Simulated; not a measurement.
# MoS2 sheet: optical absorption

A sheet has no bulk dielectric constant, so the results for MoS2 are given per area.

Method: DFT, PBE, plane-wave PAW, default files, scalar-relativistic, independent-particle optical response without local fields.

### Step 1. The starting structure

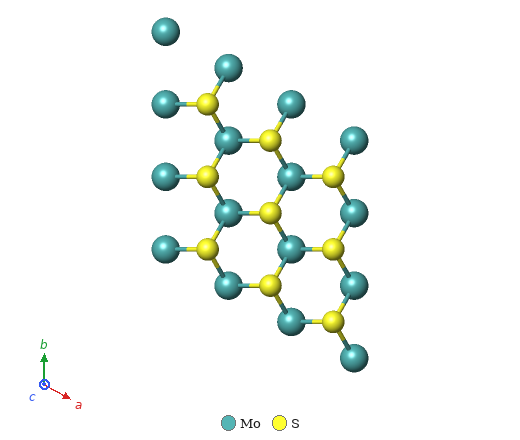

Start, viewed from above; molybdenum teal, sulfur yellow. 3×3×1 cells are drawn. Bonds to atoms that aren't drawn are left out. Some periodic images of atoms are drawn too.

The cell holds 3 atoms: 1 Mo and 2 S. Cell: a = 3.169 Å, b = 3.169 Å, c = 30.061 Å, α = 90.0°, β = 90.0°, γ = 120.0°. It derives from MoS2. One layer cut from layered MoS2. Vacuum lies along c. The height across the vacuum is the one that the program set for its solve, not the one typed.

### Step 2. Relaxation

Spectra hang on bond lengths, so the cell is first brought to its minimum.

This step: DFT, PBE, plane-wave PAW, default files, scalar-relativistic, relaxation.

input.yaml

```yaml
crystal:
  lattice:
    - [3.169, 0.0, 0.0]
    - [-1.5845, 2.7444345, 0.0]
    - [0.0, 0.0, 19.130296]
  atoms:
    - { symbol: Mo, position: [0.0, 0.0, 0.5] }
    - { symbol: S, position: [0.66666667, 0.33333333, 0.41818485] }
    - { symbol: S, position: [0.66666667, 0.33333333, 0.58181515] }
  periodic: [true, true, false]
kpoints:
  mp_grid: { grid: [8, 8, 1] }
scf:
  occupations: { method: fermi_dirac, width: 0.05 }
hamiltonian:
  xc: pbe
  pseudopotentials: { kind: paw }
output:
  forces: true
  stress: true
relax:
  f_tol: 0.02
  max_steps: 50
  cell: {}
```

Run with:

```bash
> dft run input.yaml --threads 4 --pin off --max-ram 8192MiB --backend cpu --events-out ev --progress --plain --runs-dir out
```

Numbers of over 12 decimals in the logs are rounded to 6 here.

The log of the run:

```text
Warning: crystal.periodic: the lattice vector that does not repeat stood 0.000° off the slab's normal, 19.130 Å along it as the deck builds it. The run solves the slab on a vector along the normal, 30.061 Å long, with every atom where it was (on the deck's vector they left 16.00 Å outside them, and the widest stretch free of ions among them is 1.57 Å). A fractional position that the run reports is one of the run's ce [...]
crystal.periodic: the lattice vector that does not repeat stood 0.000° off the slab's normal, 19.130 Å along it as the deck builds it. The run solves the slab on a vector along the normal, 30.061 Å long, with every atom where it was (on the deck's vector they left 16.00 Å outside them, and the widest stretch free of ions among them is 1.57 Å). A fractional position that the run reports is one of the run's cell, which [...]
Engine: dft, x86_64-unknown-linux-gnu
Pseudopotentials: kind: paw
Pseudopotential: Mo, paw, valence charge 14, recommended cutoff 420 eV (normal), Mo.paw
Pseudopotential: S, paw, valence charge 6, recommended cutoff 420 eV (normal), S.paw
Functional definition: PBE
  parameter kappa = 0.804
  parameter beta = 0.066725
  exchange = pbe_x(kappa = kappa, mu = beta*pi^2/3)
  correlation = pbe_c(beta = beta)
Crystal: 3 atoms, lattice volume = 261.440 Å³
Basis set: ecut = 420 eV, 5093 PW (Γ), exchange–correlation on 48×48×432 points (8 copies of the dense FFT grid, shifted against one another)
Bands: 17, of which v1, the nominal top of the filled ones, is band 13 counted from 1 (12 counted from 0)
Symmetry: 12 space group operations
Space group: P-6m2 (ITA 187), of the structure as read, at distance tolerance 6.4e-5 Å
k-points: 10 of 64 (time reversal used)
Non-local potential: Mo, projectors of the file, l = 0: 3, l = 1: 2, l = 2: 2, l = 3: 1
Non-local potential: S, projectors of the file, l = 0: 2, l = 1: 2, l = 2: 2
PAW form: soft (Blöchl's): semilocal exchange-correlation on the pseudo side does not see the compensation charge
PAW one-centre angular grid: Mo, 590 points (default); XC on 64 Gauss nodes
PAW one-centre angular grid: S, 110 points (default); XC on 64 Gauss nodes
Initial density: superposition of atomic densities (neutral atoms: chi_scale 0, normalization atom), corrected by the library's trained network
Initial wavefunctions: pseudopotential atomic-orbital guess
Functional: x = pbe(κ = 0.804, μ = 0.219515), c = pbe(β = 0.066725)
SCF iter   1: F=—  HF=-6762.804462 eV  |F-HF|=—  |Δ(HF+E_count)|=         —  Δρ=2.48e-3  dr2=5.33e-3  ethr=1.77e-3  ⟨swp⟩=14.1  Hψ=1679  notcnv=0
preconditioner: auto → none  [insulator: Δε(μ)=1.925 eV  Ē_g=8.063 eV  σ=0.050 eV  W_gap=1.00  n_scr=16 (ndim 8)  ℏωp=9.7 eV  f_vac=0.766  D(μ)=0.00/eV (n_scr^D=0)  ε∞_Penn≈2.5]
SCF iter   2: F=—  HF=-6762.811691 eV  |F-HF|=—  |Δ(HF+E_count)|=   7.23e-3  Δρ=1.62e-3  dr2=9.24e-3  ethr=2.05e-5  ⟨swp⟩=3.4  Hψ=534  notcnv=0
SCF iter   3: F=—  HF=-6762.813203 eV  |F-HF|=—  |Δ(HF+E_count)|=   1.51e-3  Δρ=1.35e-3  dr2=9.24e-3  ethr=2.05e-5  ⟨swp⟩=3.2  Hψ=375  notcnv=0
SCF iter   4: F=—  HF=-6762.812806 eV  |F-HF|=—  |Δ(HF+E_count)|=   3.97e-4  Δρ=6.45e-4  dr2=4.44e-4  ethr=2.05e-5  ⟨swp⟩=2.1  Hψ=214  notcnv=0
SCF iter   5: F=—  HF=-6762.813457 eV  |F-HF|=—  |Δ(HF+E_count)|=   6.50e-4  Δρ=7.59e-5  dr2=1.67e-5  ethr=1.71e-6  ⟨swp⟩=3.1  Hψ=352  notcnv=0
SCF iter   6: F=—  HF=-6762.813459 eV  |F-HF|=—  |Δ(HF+E_count)|=   2.42e-6  Δρ=1.61e-5  dr2=2.36e-7  ethr=6.42e-8  ⟨swp⟩=3.4  Hψ=369  notcnv=0
SCF iter   7: F=-6762.813459 eV  HF=-6762.813459 eV  |F-HF|=3.69e-8  |Δ(HF+E_count)|=   4.65e-7  Δρ=4.42e-6  dr2=7.61e-8  ethr=3.85e-10  ⟨swp⟩=8.1  Hψ=914  notcnv=0
SCF 1 converged in 7 iterations: F = -6762.813459 eV  dr2 = 7.61e-8
  greatest PAW one-centre occupation: 0.998 electrons in one spin orbital (limit 2), on the Mo atom at site 0 (counted from 0), in its partial waves of l = 0
relax step   1: F+E_penalty+E_count = -6762.81345949 eV  Δ(F+E_penalty+E_count) = +0.000e0 eV  max|allowed force component| = 5.207e-2 eV/Å  Δτ_max = 0.0000 Å  P = +0.926 N/m  Ω = 261.440 Å³  fix = [c, alpha, beta]  reactions: c +0.000 N/m  (7 SCF iters, dr2 threshold 1.00e-7 eV, accepted)
Crystal: 3 atoms, lattice volume = 264.796 Å³
Basis set: ecut = 420 eV, 5249 PW (Γ), exchange–correlation on 48×48×432 points (8 copies of the dense FFT grid, shifted against one another)
Initial density: handed on by an earlier stage of this run
Initial wavefunctions: those handed on with the density
iter 1 solved again at ethr=5.09e-6 eV; its pass at ethr=3.10e-3 eV (dr2=1.32e-3 eV) is discarded
SCF iter   1: F=—  HF=-6762.815667 eV  |F-HF|=—  |Δ(HF+E_count)|=         —  Δρ=4.19e-4  dr2=1.06e-3  ethr=5.09e-6  ⟨swp⟩=4.2  Hψ=1662  notcnv=0
preconditioner: auto → none  [insulator: Δε(μ)=1.797 eV  Ē_g=8.017 eV  σ=0.050 eV  W_gap=1.00  n_scr=16 (ndim 8)  ℏωp=9.7 eV  f_vac=0.767  D(μ)=0.00/eV (n_scr^D=0)  ε∞_Penn≈2.5]
SCF iter   2: F=—  HF=-6762.815695 eV  |F-HF|=—  |Δ(HF+E_count)|=   2.82e-5  Δρ=4.70e-4  dr2=2.04e-3  ethr=4.09e-6  ⟨swp⟩=3.2  Hψ=312  notcnv=0
SCF iter   3: F=—  HF=-6762.815457 eV  |F-HF|=—  |Δ(HF+E_count)|=   2.38e-4  Δρ=2.25e-4  dr2=2.92e-4  ethr=4.09e-6  ⟨swp⟩=2.6  Hψ=268  notcnv=0
SCF iter   4: F=—  HF=-6762.815406 eV  |F-HF|=—  |Δ(HF+E_count)|=   5.04e-5  Δρ=1.06e-4  dr2=2.81e-5  ethr=1.12e-6  ⟨swp⟩=2.0  Hψ=220  notcnv=0
SCF iter   5: F=—  HF=-6762.815411 eV  |F-HF|=—  |Δ(HF+E_count)|=   4.91e-6  Δρ=3.08e-5  dr2=7.21e-6  ethr=1.08e-7  ⟨swp⟩=3.3  Hψ=341  notcnv=0
SCF iter   6: F=—  HF=-6762.815411 eV  |F-HF|=—  |Δ(HF+E_count)|=   6.67e-7  Δρ=1.80e-5  dr2=2.18e-6  ethr=2.77e-8  ⟨swp⟩=1.7  Hψ=215  notcnv=0
SCF iter   7: F=-6762.815410 eV  HF=-6762.815411 eV  |F-HF|=2.81e-8  |Δ(HF+E_count)|=   1.99e-7  Δρ=2.57e-6  dr2=3.51e-8  ethr=1.15e-9  ⟨swp⟩=5.5  Hψ=965  notcnv=0
SCF 2 converged in 7 iterations: F = -6762.815410 eV  dr2 = 3.51e-8
relax step   2: F+E_penalty+E_count = -6762.81541050 eV  Δ(F+E_penalty+E_count) = -1.951e-3 eV  max|allowed force component| = 4.929e-2 eV/Å  Δτ_max = 0.0066 Å  P = -0.142 N/m  Ω = 264.796 Å³  energy of the carried Pulay correction = -7.480e-5 eV  fix = [c, alpha, beta]  reactions: c +0.000 N/m  (7 SCF iters, dr2 threshold 3.00e-7 eV, accepted)
Crystal: 3 atoms, lattice volume = 264.036 Å³
Basis set: ecut = 420 eV, 5237 PW (Γ), exchange–correlation on 48×48×432 points (8 copies of the dense FFT grid, shifted against one another)
iter 1 solved again at ethr=4.42e-7 eV; its pass at ethr=3.10e-3 eV (dr2=1.15e-4 eV) is discarded
SCF iter   1: F=—  HF=-6762.815735 eV  |F-HF|=—  |Δ(HF+E_count)|=         —  Δρ=2.06e-4  dr2=1.06e-4  ethr=4.42e-7  ⟨swp⟩=4.2  Hψ=1590  notcnv=0
preconditioner: auto → none  [insulator: Δε(μ)=1.842 eV  Ē_g=8.016 eV  σ=0.050 eV  W_gap=1.00  n_scr=16 (ndim 8)  ℏωp=9.7 eV  f_vac=0.767  D(μ)=0.00/eV (n_scr^D=0)  ε∞_Penn≈2.5]
SCF iter   2: F=—  HF=-6762.815719 eV  |F-HF|=—  |Δ(HF+E_count)|=   1.61e-5  Δρ=1.23e-4  dr2=7.12e-5  ethr=4.09e-7  ⟨swp⟩=3.4  Hψ=351  notcnv=0
SCF iter   3: F=—  HF=-6762.815724 eV  |F-HF|=—  |Δ(HF+E_count)|=   4.39e-6  Δρ=1.24e-4  dr2=1.12e-4  ethr=2.74e-7  ⟨swp⟩=3.0  Hψ=340  notcnv=0
SCF iter   4: F=—  HF=-6762.815709 eV  |F-HF|=—  |Δ(HF+E_count)|=   1.47e-5  Δρ=3.40e-5  dr2=1.59e-6  ethr=2.74e-7  ⟨swp⟩=2.8  Hψ=250  notcnv=0
SCF iter   5: F=-6762.815709 eV  HF=-6762.815709 eV  |F-HF|=9.29e-9  |Δ(HF+E_count)|=   1.44e-8  Δρ=7.02e-6  dr2=6.46e-8  ethr=5.84e-10  ⟨swp⟩=5.9  Hψ=1082  notcnv=0
SCF 3 converged in 5 iterations: F = -6762.815709 eV  dr2 = 6.46e-8
relax step   3: F+E_penalty+E_count = -6762.81570877 eV  Δ(F+E_penalty+E_count) = -2.983e-4 eV  max|allowed force component| = 2.632e-2 eV/Å  Δτ_max = 0.0056 Å  P = -0.052 N/m  Ω = 264.036 Å³  energy of the carried Pulay correction = -5.795e-5 eV  fix = [c, alpha, beta]  reactions: c +0.000 N/m  (5 SCF iters, dr2 threshold 1.52e-7 eV, accepted)
[...]
relax step   4: F+E_penalty+E_count = -6762.81574593 eV  Δ(F+E_penalty+E_count) = -3.717e-5 eV  max|allowed force component| = 1.556e-4 eV/Å  Δτ_max = 0.0014 Å  P = -0.001 N/m  Ω = 264.035 Å³  energy of the carried Pulay correction = -5.791e-5 eV  fix = [c, alpha, beta]  reactions: c +0.000 N/m  (5 SCF iters, dr2 threshold 4.33e-8 eV, accepted)
Initial wavefunctions: pseudopotential atomic-orbital guess (no wavefunctions were taken with the density)
iter 1 solved again at ethr=1.53e-7 eV; its pass at ethr=3.10e-3 eV (dr2=3.97e-5 eV) is discarded
SCF iter   1: F=—  HF=-6762.815566 eV  |F-HF|=—  |Δ(HF+E_count)|=         —  Δρ=2.39e-5  dr2=4.35e-8  ethr=1.53e-7  ⟨swp⟩=6.6  Hψ=2575  notcnv=0
preconditioner: auto → none  [insulator: Δε(μ)=1.835 eV  Ē_g=8.020 eV  σ=0.050 eV  W_gap=1.00  n_scr=16 (ndim 8)  ℏωp=9.7 eV  f_vac=0.767  D(μ)=0.00/eV (n_scr^D=0)  ε∞_Penn≈2.5]
SCF iter   2: F=—  HF=-6762.815710 eV  |F-HF|=—  |Δ(HF+E_count)|=   1.44e-4  Δρ=1.19e-5  dr2=1.06e-8  ethr=1.67e-10  ⟨swp⟩=4.6  Hψ=532  notcnv=0
SCF iter   3: F=—  HF=-6762.815802 eV  |F-HF|=—  |Δ(HF+E_count)|=   9.24e-5  Δρ=1.08e-6  dr2=3.49e-9  ethr=4.08e-11  ⟨swp⟩=3.3  Hψ=353  notcnv=0
SCF iter   4: F=—  HF=-6762.815803 eV  |F-HF|=—  |Δ(HF+E_count)|=   8.79e-7  Δρ=6.40e-7  dr2=3.37e-9  ethr=1.34e-11  ⟨swp⟩=4.0  Hψ=385  notcnv=0
SCF iter   5: F=—  HF=-6762.815803 eV  |F-HF|=—  |Δ(HF+E_count)|=   2.16e-7  Δρ=2.39e-7  dr2=1.80e-10  ethr=1.29e-11  ⟨swp⟩=2.0  Hψ=215  notcnv=0
SCF iter   6: F=-6762.815804 eV  HF=-6762.815804 eV  |F-HF|=3.64e-8  |Δ(HF+E_count)|=   2.21e-7  Δρ=5.71e-8  dr2=4.27e-12  ethr=1.00e-12  ⟨swp⟩=9.0  Hψ=1304  notcnv=0
SCF 5 converged in 6 iterations: F = -6762.815804 eV  dr2 = 4.27e-12
relax step   5: F+E_penalty+E_count = -6762.81580359 eV  Δ(F+E_penalty+E_count) = -5.766e-5 eV  max|allowed force component| = 1.869e-4 eV/Å  Δτ_max = 0.0000 Å  P = -0.001 N/m  Ω = 264.035 Å³  fix = [c, alpha, beta]  reactions: c +0.000 N/m  stress off target by 1.28e-3 N/m on what of the cell is left free  SCF on the basis re-selected at this cell (its energy is not comparable with the rows above)  (6 SCF iters)
basis re-selected at this cell: Δ(F+E_penalty+E_count) = -5.766e-5 eV, ΔP = -0.000 N/m vs the last step (what re-selecting the basis moved, of the pressure what is left beyond the Pulay correction that the steps carried, after the strain that the cell walked since its last selection, with what the two solves' SCF thresholds leave and, on support functions, any second-order correction that the steps lacked; it is no m [...]
SCF converged after 6 iterations
Free energy (F): -6762.815804 eV
Harris-Foulkes:  -6762.815804 eV  (|F-HF|=3.64e-8)
Internal energy: -6762.815804 eV  (E = F + TS)
E sigma→0 (E₀):  -6762.815804 eV
Fermi energy:    -5.056693 eV
--- Per-component energies (eV) ---
  E_band       = -576.066068
  E_kinetic    = 654.895278
  E_local      = -44181.039469  (includes V_loc(G=0)·N_el)
  E_nonlocal   = 199.060852
  E_hartree    = 21654.314082
  E_xc         = -378.034710
  E_vxc        = -404.343606  (∫ρ·V_xc dr)
  E_paw        = -4401.470579  (= ΣΔE_a)
  E_vpaw       = -153.267722  (= ΣTr[D̂ρ^β])
  E_aug_tail   = 0.000042  (compensation charges beyond the density's cutoff)
  E_ewald      = 19689.458699
  E_smearing   = -0.000000  (= −TS)
  E_closure    = 0.000000  (closes the sum)
  Σ components = -6762.815804   (vs F -6762.815804, Δ=0.00e0)
--- Forces (eV/Å), atoms counted from 1 ---
  atom   1  Mo     0.00000000     0.00000000     0.00000000
  atom   2  S     -0.00000000     0.00000000     0.00018694
  atom   3  S     -0.00000000     0.00000000    -0.00018694
  max |Σ_I F_I| component: 1.16e-16 eV/Å
--- 2D stress c σ (N/m, compression-positive) ---
       -0.001284      -0.000000       0.000000
        0.000000      -0.001284       0.000000
        0.000000       0.000000       0.000000
  P = ½ c Tr σ = -0.0013 N/m
--- Relaxed structure (4 steps of the walk, 4 accepted, 1 SCFs on fresh bases) ---
  F+E_penalty+E_count = -6762.81580359 eV   max|allowed force component| = 1.869e-4 eV/Å   (the final SCF, on the basis selected at the relaxed cell)
  cell:  # Å, volume = 264.0346 Å³
    - [3.184684, 0, 0.0]
    - [-1.592342, 2.758017, 0.0]
    - [0.0, 0.0, 30.060592]
  atoms:
    - { symbol: Mo, position: [-2.467162295326583e-17, -4.934324549294136e-17, 0.318196] }
    - { symbol: S, position: [0.666667, 0.333333, 0.266210] }
    - { symbol: S, position: [0.666667, 0.333333, 0.370181] }
```

Wall time 3.3 s (4 threads of AMD EPYC 9R45, shared host); peak memory 0.55 GiB.

With the open boundary the program solves in a cell lengthened to 30.1 Å along the normal; volumes below are of that cell.

The steps of the relaxation:

```
step  energy less that of the first step (eV)  largest force component (eV/Å)  volume (Å³)
   1                                   0.0000                          0.0521       261.44
   2                                  -0.0020                          0.0493       264.80
   3                                  -0.0023                          0.0263       264.04
   4                                  -0.0023                          0.0002       264.03
  5*                                  -0.0023                          0.0002       264.03
```

Relaxation steps marked * repeat the geometry before them on a plane-wave basis chosen anew for their cell, so energy and pressure can jump there.

The run keeps the 12 symmetry operations that it works with, so distortions that break them were not tested.

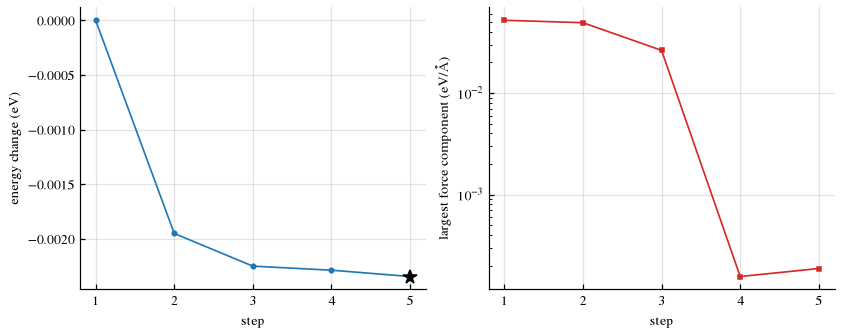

Energy and largest force along the relaxation. Stars mark steps on a basis chosen anew.

```
cell as run  before  after  change
      a (Å)   3.169  3.185  +0.5 %
      b (Å)   3.169  3.185  +0.5 %
```

The relaxed structure:

```cif
data_structure
_symmetry_space_group_name_H-M 'P 1'
_symmetry_Int_Tables_number 1
_cell_length_a 3.1847
_cell_length_b 3.1847
_cell_length_c 30.0606
_cell_angle_alpha 90.000
_cell_angle_beta 90.000
_cell_angle_gamma 120.000
_cell_volume 264.03
loop_
_atom_site_label
_atom_site_type_symbol
_atom_site_fract_x
_atom_site_fract_y
_atom_site_fract_z
_atom_site_occupancy
Mo1 Mo 0.00000 0.00000 0.31820 1
S2 S 0.66667 0.33333 0.26621 1
S3 S 0.66667 0.33333 0.37018 1
```

The relaxation ends with a largest force component of 1.9e-4 eV/Å.

### Step 3. Ground state and bands

First the ground state: is it a metal or has it a gap?

This step: DFT, PBE, plane-wave PAW, default files, scalar-relativistic, ground state.

The cell differs from the one that the last finished run ended in (c 30.061 → 18.130 Å).

input.yaml

```yaml
crystal:
  lattice:
    - [3.1846837875, 0.0, 0.0]
    - [-1.5923418937, 2.758017063, 0.0]
    - [0.0, 0.0, 18.13]
  atoms:
    - { symbol: Mo, position: [0.0, 0.0, 0.5] }
    - { symbol: S, position: [0.6666666667, 0.3333333333, 0.4138053081] }
    - { symbol: S, position: [0.6666666667, 0.3333333333, 0.5861946919] }
kpoints:
  mp_grid: { grid: [8, 8, 1] }
  band_path:
    path:
      - [0.0, 0.0, 0.0]
      - [0.5, 0.0, 0.0]
      - [0.33333333, 0.33333333, 0.0]
      - [0.0, 0.0, 0.0]
    npoints: 20
scf:
  occupations: { method: fermi_dirac, width: 0.05 }
  n_extra_bands: 7
hamiltonian:
  xc: pbe
  pseudopotentials: { kind: paw }
output:
  forces: true
  stress: true
  populations: true
  write_bands: true
  write_density: true
  write_potential: true
  elf: true
  volumetric_format: npy
```

The log of the run:

```text
[...]
Crystal: 3 atoms, lattice volume = 159.243 Å³
Basis set: ecut = 420 eV, 3121 PW (Γ), exchange–correlation on 48×48×250 points (8 copies of the dense FFT grid, shifted against one another)
Bands: 20, of which v1, the nominal top of the filled ones, is band 13 counted from 1 (12 counted from 0)
Symmetry: 12 space group operations
[...]
k-points: 10 of 64 (time reversal used)
[...]
SCF iter   1: F=—  HF=-6762.807323 eV  |F-HF|=—  |Δ(HF+E_count)|=         —  Δρ=3.16e-3  dr2=4.70e-3  ethr=1.77e-3  ⟨swp⟩=9.6  Hψ=1384  notcnv=0
[...]
SCF iter   9: F=-6762.815804 eV  HF=-6762.815804 eV  |F-HF|=5.64e-11  |Δ(HF+E_count)|=   1.20e-8  Δρ=9.43e-8  dr2=1.89e-11  ethr=2.54e-11  ⟨swp⟩=9.7  Hψ=1333  notcnv=0
SCF 1 converged in 9 iterations: F = -6762.815804 eV  dr2 = 1.89e-11
[...]
NSCF: frozen V_eff on 61 k-points
SCF converged after 9 iterations
an eigenvalue changed by more than its tolerance at an iteration that met the thresholds in force, so the SCF went on 1 time: the last check found none over its tolerance
Free energy (F): -6762.815804 eV
[...]
Internal energy: -6762.815804 eV  (E = F + TS)
E sigma→0 (E₀):  -6762.815804 eV
Fermi energy:    0.386936 eV
[...]
--- Forces (eV/Å), atoms counted from 1 ---
  atom   1  Mo     0.00000000     0.00000000     0.00000000
  atom   2  S     -0.00000000     0.00000000     0.00018511
  atom   3  S     -0.00000000     0.00000000    -0.00018511
  max |Σ_I F_I| component: 6.94e-17 eV/Å
--- Stress (GPa, compression-positive) ---
       -0.000711       0.000000       0.000000
        0.000000      -0.000711       0.000000
        0.000000       0.000000      -0.000569
  P = ⅓ Tr σ = -0.0007 GPa (-0.007 kbar)
--- Band table (eV; the first three rows and the last of 10) ---
  k-point 0: bands = [... 9 lower, -2.2624, -2.0016, -2.0016, -0.4973, 2.2565, 2.2565, 2.5042, 2.5042, ... 3 higher]
  k-point 1: bands = [... 9 lower, -2.8708, -2.3395, -1.5669, -0.6354, 1.9944, 2.0538, 2.2646, 2.6256, ... 3 higher]
  k-point 2: bands = [... 9 lower, -2.9761, -2.2843, -1.8137, -1.2127, 1.6722, 1.8533, 2.3938, 3.2694, ... 3 higher]
  k-point 9: bands = [... 9 lower, -3.7093, -3.4745, -2.5123, -0.6452, 1.3377, 2.6604, 2.8580, 4.2156, ... 3 higher]
--- Löwdin populations: 3 sites ---
  site symbol       q [e]
     0     Mo     13.6628
     1      S      6.0673
     2      S      6.0673
  spilling = 0.007793 (of n_electrons = 26.000000)
```

Elapsed: 1.2 s, on 4 threads; peak memory 0.48 GiB.

Reading the cycles: dr2 is the Hartree energy of the density residual (eV), the measure of convergence; HF is the Harris–Foulkes estimate of the energy, which meets the free energy F at convergence.

Read-outs, printed or worked out from the files:

* free energy: -6762.8158 eV
* Fermi energy: 0.3869 eV
* gap by band count: 1.835 eV
* electrons: 26
* symmetry operations: 12
* gap on the path: 1.656 eV
* least direct gap on the path: 1.675 eV

There is a gap, 1.66 eV on the path, so no carriers' term is needed.

The electronic bands at the labelled points (eV, zero at the Fermi level; v1 is the highest filled band, c1 the lowest empty one):

```
point     v4     v3     v2     v1    c1    c2    c3    c4
    Γ  -2.65  -2.39  -2.39  -0.88  1.87  1.87  2.12  2.12
    M  -4.04  -2.75  -1.86  -1.51  1.35  1.86  2.97  3.41
    K  -4.43  -3.75  -3.02  -0.90  0.77  2.18  2.64  3.96
    Γ  -2.65  -2.39  -2.39  -0.88  1.87  1.87  2.12  2.12
```

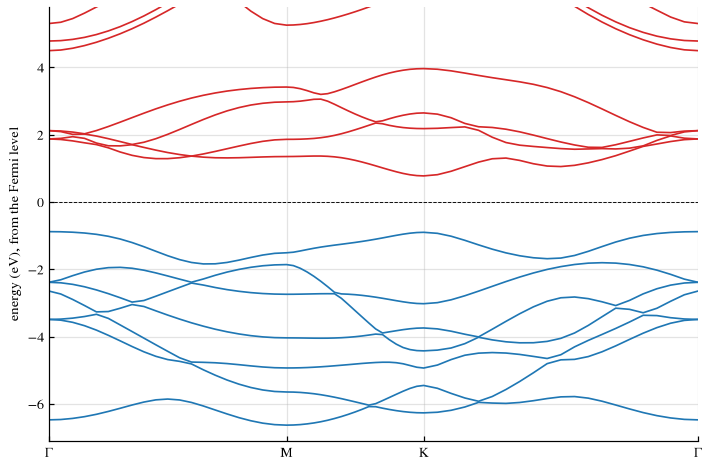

Electronic bands along the path; lines of filled and empty bands in two colours.

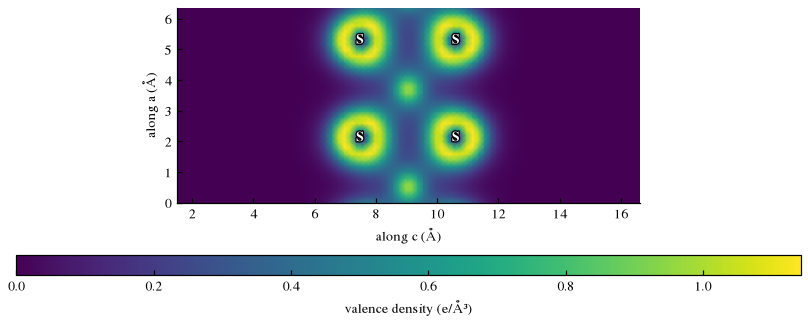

Valence density in the ca plane at fractional y = 0.333, with atoms of S within 0.2 Å of it. It is the smooth field of the valence electrons, not physical close to the nuclei. The far vacuum is left out of the map.

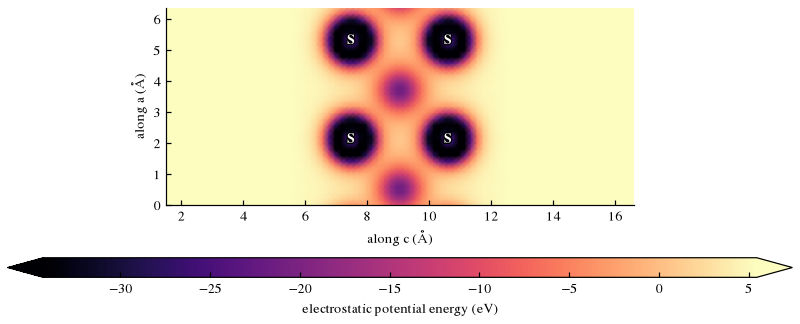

Electrostatic potential energy in the ca plane at fractional y = 0.333, with atoms of S within 0.2 Å of it. With pseudopotentials it is smooth inside the atoms' cores, unlike the true potential. The far vacuum is left out of the map.

(Continued in part 2 of 2.)

[Logs are printed without paths, hosts, clocks, repeated set-up lines and the standing remarks that a program may print on its own settings, such as how far it seeks lower states.]

[Hosts, paths, dates, database ids (printed as entryN), source tags and the programs' standing remarks are cut or masked in the printed files.]
